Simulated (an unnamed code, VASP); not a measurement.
# MgF2 (Sellaite) in two plane-wave programs

One calculation is typed for both programs; each brings its own data sets and cutoff. How far apart do they land? The cell is taken from a series of runs on this material, whose earlier steps may have relaxed or scaled it; both programs get it as it stands.

Main program and level: unnamed code; plane waves, with VASP 6.6.1 beside it; dielectric response at r2SCAN, dielectric response at PBE and dielectric response at LDA.

## 1. Set-up

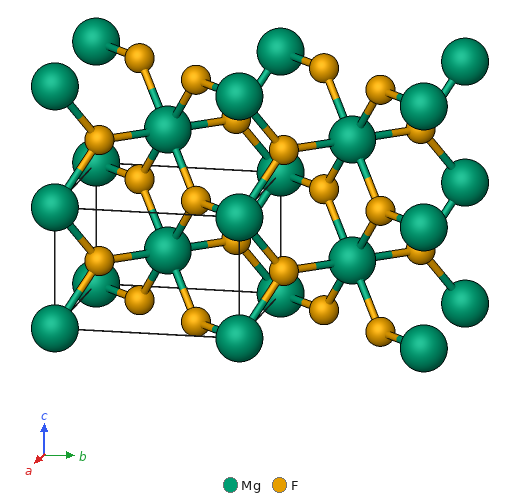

The cell as given, slightly off an axis (magnesium teal, fluorine orange). 1×2×2 cells are drawn. Some periodic images of atoms are drawn too.

As a file:

```cif
data_structure
_symmetry_space_group_name_H-M 'P4_2/mnm'
_symmetry_Int_Tables_number 136
_cell_length_a 4.6250
_cell_length_b 4.6250
_cell_length_c 3.0520
_cell_angle_alpha 90.000
_cell_angle_beta 90.000
_cell_angle_gamma 90.000
_cell_volume 65.28
loop_
_atom_site_label
_atom_site_type_symbol
_atom_site_symmetry_multiplicity
_atom_site_Wyckoff_symbol
_atom_site_fract_x
_atom_site_fract_y
_atom_site_fract_z
_atom_site_occupancy
Mg1 Mg 2 a 0.00000 0.00000 0.00000 1
F1 F 4 f 0.30300 0.30300 0.00000 1
```

## 2. The unnamed code: dielectric response, r2SCAN

The unnamed code runs on its default PAW (the set named soft_2) files.

The response to a field tests empty states and converges slowly with the mesh.

input.yaml

```yaml
crystal:
  lattice:
    - [4.625, 0.0, 0.0]
    - [0.0, 4.625, 0.0]
    - [0.0, 0.0, 3.052]
  atoms:
    - { symbol: Mg, position: [0.0, 0.0, 0.0] }
    - { symbol: Mg, position: [0.5, 0.5, 0.5] }
    - { symbol: F, position: [0.303, 0.303, 0.0] }
    - { symbol: F, position: [0.197, 0.803, 0.5] }
    - { symbol: F, position: [0.697, 0.697, 0.0] }
    - { symbol: F, position: [0.803, 0.197, 0.5] }
kpoints:
  mp_grid: { grid: [5, 5, 7] }
scf:
  occupations: { method: fixed }
hamiltonian:
  xc: r2scan
  pseudopotentials: { kind: paw }
dielectric: {}
```

Run with:

```console
> dft run input.yaml --threads 4 --pin off --max-ram 8192MiB --backend cpu --events-out ev --progress --plain --runs-dir out
```

Numbers of over 12 decimals in the logs are rounded to 6 here.

The program printed:

```text
Engine: dft, x86_64-unknown-linux-gnu
Pseudopotentials: kind: paw
Pseudopotential: Mg, paw, valence charge 10, recommended cutoff 500 eV (meta_gga), Mg.paw
Pseudopotential: F, paw, valence charge 7, recommended cutoff 500 eV (meta_gga), F.paw
Functional definition: r2SCAN
  parameter k0 = 0.174
  parameter k1 = 0.065
  parameter a1 = 4.9479
  exchange = r2scan_x(k0 = k0, k1 = k1, a1 = a1)
  correlation = r2scan_c
Crystal: 6 atoms, lattice volume = 65.284 Å³
Basis set: ecut = 500 eV, 1679 PW (Γ), exchange–correlation on 144×144×96 points (64 copies of the dense FFT grid, shifted against one another)
Bands: 30, of which v1, the nominal top of the filled ones, is band 24 counted from 1 (23 counted from 0)
Symmetry: 16 space group operations
k-points: 54 of 175 (irreducible under 2 space group operations, time reversal used)
Non-local potential: Mg, projectors of the file, l = 0: 3, l = 1: 2, l = 2: 1
Non-local potential: F, projectors of the file, l = 0: 2, l = 1: 2, l = 2: 1
PAW form: soft (Blöchl's): semilocal exchange-correlation on the pseudo side does not see the compensation charge
PAW frozen core: Mg, regenerated for the run's functional (the file was generated under x = pbe(κ = 0.804, μ = 0.219515), c = pbe(β = 0.066725))
PAW frozen core: F, regenerated for the run's functional (the file was generated under x = pbe(κ = 0.804, μ = 0.219515), c = pbe(β = 0.066725))
PAW one-centre angular grid: Mg, 302 points (default); XC on 224 Gauss nodes
PAW one-centre angular grid: F, 302 points (default); XC on 160 Gauss nodes
Initial density: superposition of atomic densities (neutral atoms: chi_scale 0, normalization atom), corrected by the library's trained network
Initial wavefunctions: pseudopotential atomic-orbital guess
Functional: x = r2scan, c = r2scan; τ floored in thin density (d = 2e-4 eV/Å³)
SCF iter   1: F=—  HF=-7103.123113 eV  |F-HF|=—  |Δ(HF+E_count)|=         —  Δρ=8.84e-3  dr2=3.25e-2  dr2_τ=1.43e-1  ethr=1.77e-3  ⟨swp⟩=5.0  Hψ=6540  notcnv=0  defer=206
preconditioner: auto → Resta (q_TF=auto, 2.592 Å⁻¹)  ε∞=2.5  [insulator: Δε(μ)=8.206 eV  Ē_g=21.302 eV  n_scr=18 (ndim 8)  ℏωp=26.0 eV  f_vac=0.092  ε∞_Penn≈2.5]
SCF iter   2: F=—  HF=-7103.246497 eV  |F-HF|=—  |Δ(HF+E_count)|=   1.23e-1  Δρ=4.04e-3  dr2=4.43e-3  dr2_τ=8.34e-4  ethr=6.77e-5  ⟨swp⟩=3.0  Hψ=3510  notcnv=0  defer=213
SCF iter   3: F=—  HF=-7103.246712 eV  |F-HF|=—  |Δ(HF+E_count)|=   2.15e-4  Δρ=1.18e-3  dr2=5.77e-4  dr2_τ=7.20e-5  ethr=9.23e-6  ⟨swp⟩=3.0  Hψ=2200  notcnv=0  defer=213
SCF iter   4: F=—  HF=-7103.246655 eV  |F-HF|=—  |Δ(HF+E_count)|=   5.72e-5  Δρ=3.20e-4  dr2=2.40e-5  dr2_τ=5.06e-6  ethr=1.20e-6  ⟨swp⟩=2.1  Hψ=2347  notcnv=0  defer=213
SCF iter   5: F=—  HF=-7103.246657 eV  |F-HF|=—  |Δ(HF+E_count)|=   2.49e-6  Δρ=5.34e-5  dr2=8.41e-7  dr2_τ=3.26e-7  ethr=5.00e-8  ⟨swp⟩=2.0  Hψ=2268  notcnv=0  defer=88
SCF iter   6: F=—  HF=-7103.246656 eV  |F-HF|=—  |Δ(HF+E_count)|=   1.15e-6  Δρ=7.26e-6  dr2=9.86e-9  dr2_τ=5.36e-9  ethr=1.75e-9  ⟨swp⟩=2.0  Hψ=2613  notcnv=0  defer=88
SCF iter   7: F=—  HF=-7103.246656 eV  |F-HF|=—  |Δ(HF+E_count)|=   1.91e-8  Δρ=1.24e-6  dr2=6.05e-10  dr2_τ=8.80e-11  ethr=2.05e-11  ⟨swp⟩=2.0  Hψ=2828  notcnv=0  defer=88
SCF iter   8: F=-7103.246656 eV  HF=-7103.246656 eV  |F-HF|=0.00e0  |Δ(HF+E_count)|=  7.43e-10  Δρ=1.29e-7  dr2=8.40e-12  dr2_τ=7.94e-13  ethr=1.00e-12  ⟨swp⟩=8.4  Hψ=6722  notcnv=0
SCF 1 converged in 8 iterations: F = -7103.246656 eV  dr2 = 8.40e-12
  greatest PAW one-centre occupation: 1.000 electrons in one spin orbital (limit 2), on the Mg atom at site 1 (counted from 0), in its partial waves of l = 0
NSCF: frozen V_eff on 7 k-points
DFPT response loops at Γ: preconditioner auto → none (the input reference at scf.mixing.eps_inf says where Resta's filter doesn't serve); β = 0.50; Broyden in place of MSR1
SCF converged after 8 iterations
Free energy (F): -7103.246656 eV
Harris-Foulkes:  -7103.246656 eV  (|F-HF|=0.00e0)
Internal energy: -7103.246656 eV  (E = F + TS)
E sigma→0 (E₀):  -7103.246656 eV
Fermi energy:    1.776204 eV
--- Per-component energies (eV) ---
  E_band       = -877.344896
  E_kinetic    = 992.584317
  E_local      = -5317.290820  (includes V_loc(G=0)·N_el)
  E_nonlocal   = 481.986505
  E_hartree    = 1920.203260
  E_xc         = -375.287047
  E_vxc        = -549.795047  (∫ρ·V_xc dr)
  E_paw        = -1405.704318  (= ΣΔE_a)
  E_vpaw       = -365.280755  (= ΣTr[D̂ρ^β])
  E_aug_tail   = 0.004252  (compensation charges beyond the density's cutoff)
  E_vtau       = 40.040214  (kinetic-family band-sum trace: ∫τ·v_τ [+ j·A + Jᵃ·Aᵃ] dr)
  E_ewald      = -3399.564823
  E_core_change = -0.177982  (= ΣΔE_core)
  E_smearing   = -0.000000  (= −TS)
  E_closure    = 0.000000  (closes the sum)
  Σ components = -7103.246656   (vs F -7103.246656, Δ=0.00e0)
--- Band table (eV; the first three rows and the last of 54) ---
  k-point 0: bands = [... 20 lower, 1.0642, 1.4618, 1.4618, 1.7762, 9.8220, 15.0687, 15.0687, 16.6075, ... 2 higher]
  k-point 1: bands = [... 20 lower, 0.7060, 1.3933, 1.3933, 1.6764, 10.4204, 15.5339, 15.5339, 16.8603, ... 2 higher]
  k-point 2: bands = [... 20 lower, 0.1708, 1.2035, 1.2035, 1.3775, 11.8879, 16.6411, 16.6411, 16.7800, ... 2 higher]
  k-point 53: bands = [... 20 lower, 0.7504, 0.9887, 1.0847, 1.2431, 13.2298, 14.3911, 14.5874, 15.5883, ... 2 higher]
--- Dielectric response (ions clamped): 2 representative field directions + reference, on 54 of 175 k-points (Σ response iterations 13) ---
  k mesh reduced under 2 symmetry operations, with k and −k counted as one. Each operation leaves every solved perturbation unchanged. A smaller set is not considered because the run solves the response to a homogeneous field
  ε∞ (high-frequency dielectric tensor):
        1.939094     0.000000     0.000000
        0.000000     1.939094     0.000000
        0.000000     0.000000     1.974408
  Born effective charges Z* (e; rows j = field, columns β = displacement):
    site 0:
         1.97747    0.04134    0.00000
         0.04134    1.97747    0.00000
         0.00000    0.00000    2.07153
    site 1:
         1.97747   -0.04134    0.00000
        -0.04134    1.97747    0.00000
         0.00000    0.00000    2.07153
    site 2:
        -0.98873   -0.20281    0.00000
        -0.20281   -0.98873    0.00000
         0.00000    0.00000   -1.03576
    site 3:
        -0.98873    0.20281    0.00000
         0.20281   -0.98873    0.00000
         0.00000    0.00000   -1.03576
    site 4:
        -0.98873   -0.20281    0.00000
        -0.20281   -0.98873    0.00000
         0.00000    0.00000   -1.03576
    site 5:
        -0.98873    0.20281    0.00000
         0.20281   -0.98873    0.00000
         0.00000    0.00000   -1.03576
  Z* charge neutrality: 7.196e-5 e pre-enforcement
  k-mesh period / interband length: 21.4 Å / 0.82 Å = 25.95 at k = (0.0000, 0.0000, 0.0000), direct gap 8.046 eV — 14 or more, which is no proof of convergence
```

It took 14 s on 4 threads of Intel Xeon Platinum 8559C (Emerald Rapids), shared host; peak memory 1.1 GiB.

The column dr2 measures how far the density is from self-consistency, as an energy; F and HF (Harris–Foulkes) agree once it is small.

(Part 1 of 3 ends here.)

[Lines on the potential files, build, host, timing and source positions are cut from VASP's logs without a mark.]

[Logs are printed without paths, hosts, clocks, repeated set-up lines and the standing remarks that a program may print on its own settings, such as how far it seeks lower states.]

[Hosts, paths, dates, database ids (printed as entryN), source tags and the programs' standing remarks are cut or masked in the printed files.]
